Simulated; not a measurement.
# In_i (6-fold void) (+3) in a 80-atom cell of In2O3 (R-3c), part 2 of 2

How does the lattice of In2O3 (R-3c) respond to In_i (6-fold void) at charge +3, and which states lie at the filling edge? The model is a cell of 80 host atoms with 1 In put in.

Plane-wave PAW DFT, r2SCAN; relaxation and single points of a defect supercell at fixed charge in a uniform background.

So far: The structure; Geometry, r2SCAN.

## (3) Single point on the relaxed structure

Level of this step: plane-wave PAW DFT, r2SCAN; single point of a charged defect supercell on the structure relaxed with r2SCAN; PAW set soft_1.

Defect states can disperse in a cell of this size, so the energy is taken again at a 2×2×2 shifted mesh, on the relaxed structure. This run also reports how far each state near the gap is spread.

The sampling is now a 2×2×2 shifted mesh.

Input file qp3.point/input.yaml:

```yaml
crystal:
  checkpoint: "../qp3.relax.run"
  host: checkpoint
total_charge: 3
basis:
  ecutwfc: 500
  xc_grid: 2
hamiltonian:
  xc: r2scan
  pseudopotentials: { kind: paw, paw: { folder: soft_1 } }
kpoints:
  mp_grid: { grid: [2, 2, 2], shift: [0.5, 0.5, 0.5] }
scf:
  occupations: { method: fermi_dirac, width: 0.01 }
  max_iter: 80
output:
  forces: true
  eigenvalues: true
  charged_corrections:
    epsilon: [5.22, 5.22, 4.98]
    static_epsilon: [12.14, 12.14, 15.15]
    defect_position: [0.266581, 0.22134, 0.262079]
  eigenstates: { localisation: true }
  populations: true
  band_densities: [{ bands: [v1, v1] }, { bands: [c1, c1] }]
  write_density: true
  write_potential: true
  volumetric_format: npy
checkpoint:
  read: "../qp3.relax.run"
  write: "../qp3.point.run"
  compress: false
  write_wavefunctions: false
  write_every: 100000
```

Run with:

```sh
$ dft run input.yaml --threads 8 --pin off --max-ram 15073MiB --backend cpu --events-out ev --progress --plain --runs-dir out
```

Numbers of over 12 decimals in the logs are rounded to 6 here.

Output:

```text
[...]
crystal.checkpoint: the structure is that of <dir>, a `relax` run, at its step 6: its result, under r2scan at a charge of 3 e; 81 atoms read, 0 with a starting moment; crystal.structure_sha256 for this input is
[...]
Crystal: 81 atoms, lattice volume = 1020.616 Å³
Basis set: ecut = 500 eV, 25859 PW (Γ), exchange–correlation on 180×180×180 points (8 copies of the dense FFT grid, shifted against one another)
Bands: 438, of which v1, the nominal top of the filled ones, is band 357 counted from 1 (356 counted from 0)
Symmetry: 1 space group operations
[...]
k-points: 4 of 8 (time reversal used)
[...]
SCF iter   6: F=-212536.585533 eV  HF=-212536.585533 eV  |F-HF|=7.39e-9  |Δ(HF+E_count)|=   1.08e-7  Δρ=1.77e-6  dr2=3.69e-8  dr2_τ=2.84e-9  ethr=1.40e-11  ⟨swp⟩=6.0  Hψ=10847  notcnv=0
SCF 1 converged in 6 iterations: F = -212536.585533 eV  dr2 = 3.69e-8
[...]
SCF converged after 6 iterations
Free energy (F): -212536.585533 eV
[...]
Internal energy: -212536.585533 eV  (E = F + TS)
E sigma→0 (E₀):  -212536.585533 eV
Fermi energy:    9.883557 eV
[...]
--- Forces (eV/Å), atoms counted from 1 ---
  atom   1  In    -0.00176257    -0.00126320    -0.00519215
  atom   2  In     0.00003205    -0.00077454    -0.00507203
  atom   3  In    -0.00025592     0.00055862     0.00696367
  [... 1 atom left out ...]
  atom   5  O     -0.00804008    -0.01390228     0.00241072
  atom   6  O     -0.00883683     0.01716141     0.00335286
  atom   7  O      0.01719495    -0.00065950     0.00169071
  atom   8  O      0.01088196     0.01512622    -0.00197662
  atom   9  O     -0.01737333     0.00064070    -0.00053023
  atom  10  O      0.00736415    -0.01677604    -0.00110747
  [... 11 atoms left out ...]
  atom  22  In    -0.00052243    -0.00186548    -0.00306471
  [... 58 atoms left out ...]
  atom  81  In    -0.00125494     0.00147577    -0.00212264
  max |Σ_I F_I| component: 6.58e-4 eV/Å
[...]
F Makov-Payne    = n/a  (the rows are of the electrons' constant alone; dft place-levels tells what screens the charge)
[...]
--- Band table (eV) ---
[...]
[... further k-points left out ...]
--- Löwdin populations: 81 sites ---
  site symbol       q [e]
     0     In     11.7485
     1     In     11.7090
     2     In     11.7485
  [... 1 atom left out ...]
     4      O      6.7618
     5      O      6.7618
     6      O      6.7618
     7      O      6.7618
     8      O      6.7618
     9      O      6.7618
  [... 11 atoms left out ...]
    21     In     11.7177
  [... 58 atoms left out ...]
    80     In     11.7868
  spilling = 0.003625 (of n_electrons = 714.000000)
--- Band densities, each state counted as filled ---
  window                                       electrons  max residual (eV)  cut levels
  bands: [v1, v1]                               2.000000             1.8e-9           1
  bands: [c1, c1]                               2.000000             4.7e-5           0
```

Elapsed: 1.8 min, on 8 threads of Arm Neoverse V2, shared host; peak memory 9.8 GiB; 14 min of CPU time.

Under r2SCAN at a 2×2×2 shifted mesh the largest force component on this structure is 0.03 eV/Å.

From eigenstates.tsv, first k-point; energies on the run's zero. The participation number counts the atoms that a state is spread over, of 81; bands count from 0.

| spin | band | energy (eV) | occupation | participation | largest share on | share |
| --- | --- | --- | --- | --- | --- | --- |
| both | 351 | 8.724 | 2.00 | 30.4 | O26 | 0.09 |
| both | 352 | 8.752 | 2.00 | 33.1 | O70 | 0.06 |
| both | 353 | 8.752 | 2.00 | 33.1 | O57 | 0.06 |
| both | 354 | 8.777 | 2.00 | 41.6 | O79 | 0.04 |
| both | 355 | 8.820 | 2.00 | 26.7 | O15 | 0.09 |
| both | 356 | 8.820 | 2.00 | 26.6 | O49 | 0.09 |
| both | 357 | 10.934 | 0.00 | 80.2 | In12 | 0.01 |
| both | 358 | 12.766 | 0.00 | 78.9 | In2 | 0.02 |
| both | 359 | 13.854 | 0.00 | 49.2 | In81 | 0.05 |
| both | 360 | 14.089 | 0.00 | 56.4 | In42 | 0.04 |
| both | 361 | 14.089 | 0.00 | 56.4 | In24 | 0.04 |

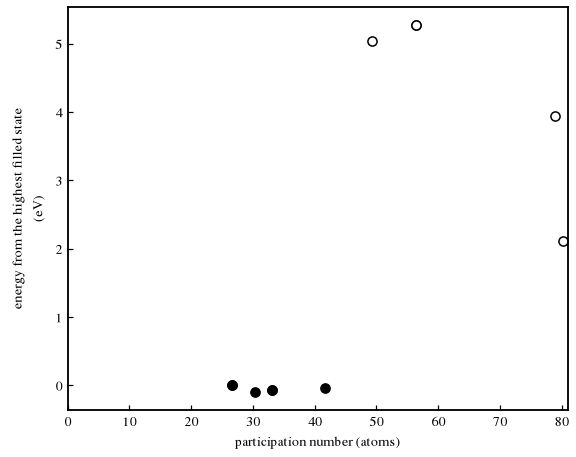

States next to the filling edge at the first k-point: energy against spread. Filled marks are occupied, open marks empty.

Under r2SCAN at the first k-point of a 2×2×2 shifted mesh, the highest filled state is spread over 27 of 81 atoms, and the lowest empty one, 2.11 eV above it, is spread over 80 of 81 atoms.

Valence electrons by atom (Löwdin), nearest atoms first, with the excess over far atoms of the same element, which can also hold differences between inequivalent host sites (the log counts sites from 0):

| atom | distance from the centre (Å) | electrons | excess |
| --- | --- | --- | --- |
| In81 | 0.27 | 11.787 | 0.076 |
| O7 | 1.98 | 6.762 | -0.006 |
| O8 | 1.99 | 6.762 | -0.006 |
| O6 | 2.17 | 6.762 | -0.006 |
| O10 | 2.19 | 6.762 | -0.006 |
| O5 | 2.36 | 6.762 | -0.006 |
| O9 | 2.36 | 6.762 | -0.006 |
| In3 | 2.66 | 11.749 | 0.037 |

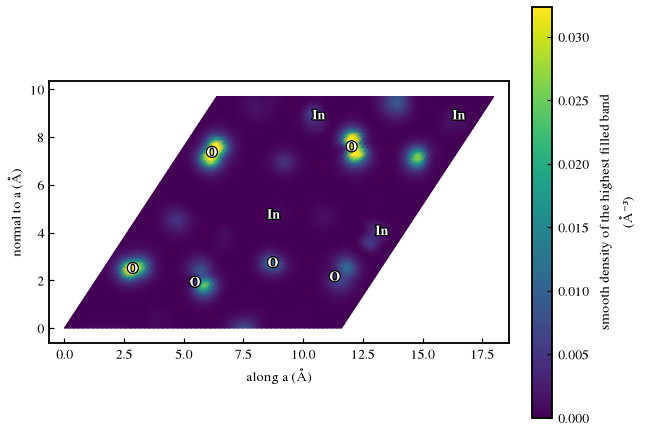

Smooth density of the highest filled band in the ac plane at fractional y = 0.221, through the centre, with atoms of O and In within 0.45 Å of it.

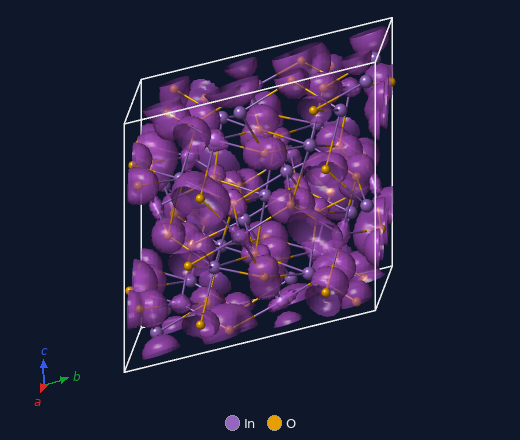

Surface of smooth density of the highest filled band = 0.0051 Å⁻³, which holds about 70 % of the integral of its size.

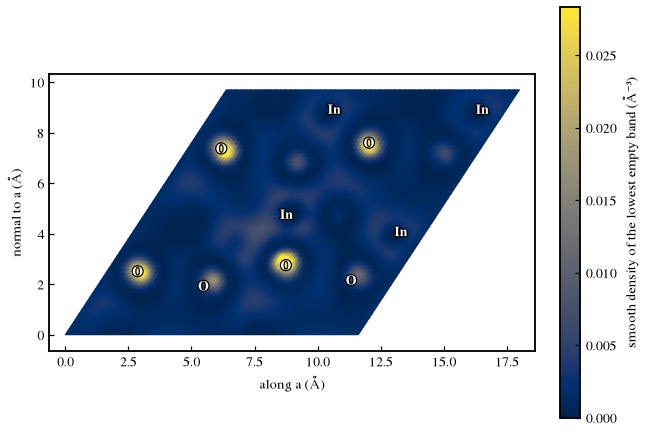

Smooth density of the lowest empty band in the ac plane at fractional y = 0.221, through the centre, with atoms of O and In within 0.45 Å of it.

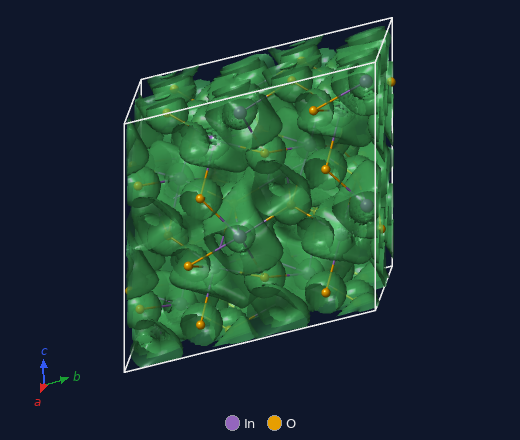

Surface of smooth density of the lowest empty band = 0.0017 Å⁻³, which holds about 70 % of the integral of its size.

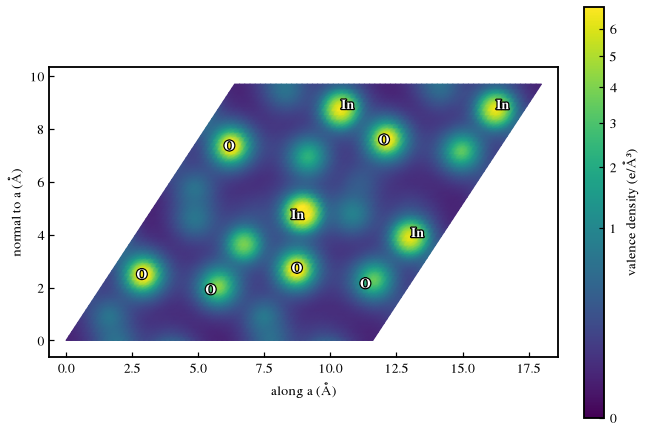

Valence density in the ac plane at fractional y = 0.221, through the centre, with atoms of O and In within 0.45 Å of it. It is the smooth field of the valence electrons, not physical close to the nuclei. The colour scale is stretched toward low values.

## (4) Outcome

```json
{
  "charge": "+3",
  "total moment": "none, the run has no spin polarisation",
  "energy gained in the first finished relaxation of this state as set up": "10.76 eV, from the start as set up",
  "largest displacement from the places given at the start": "0.57 Å",
  "neighbours of In81": "O 2.16, O 2.16, O 2.16, O 2.16, O 2.16, O 2.16 Å",
  "highest filled state at the first k-point": "spread over 27 of 81 atoms",
  "lowest empty state at the first k-point": "2.11 eV above it, spread over 80 of 81 atoms"
}
```

What this shows: At charge +3 the cell relaxes by 10.76 eV from its start (a figure that depends in part on that start) in its first finished relaxation; after the last one (r2SCAN) atoms stand up to 0.57 Å from the places given at the start; at the first k-point the highest filled state is spread over 27 of 81 atoms and the lowest empty one lies 2.11 eV above it. The energy fell by 10.762 eV from the randomly displaced start; against the sites as typed, In1 ends farthest off, by 0.57 Å, once the mean shift is taken out. What this leaves open: r2SCAN makes the gap too small and tends to spread out bound carriers; spin–orbit coupling, which can matter with heavy atoms, is left out.

[Logs are printed without paths, hosts, clocks, repeated set-up lines and the standing remarks that a program may print on its own settings, such as how far it seeks lower states.]

[Hosts, paths, dates, database ids (printed as entryN), source tags and the programs' standing remarks are cut or masked in the printed files.]

[A defect's name tells the site on which it was built; relaxed atoms can leave that site.]

[For some hosts the program warned that the k-mesh of the response run may be too coarse for force constants and the static dielectric constant; such warnings are not shown here.]
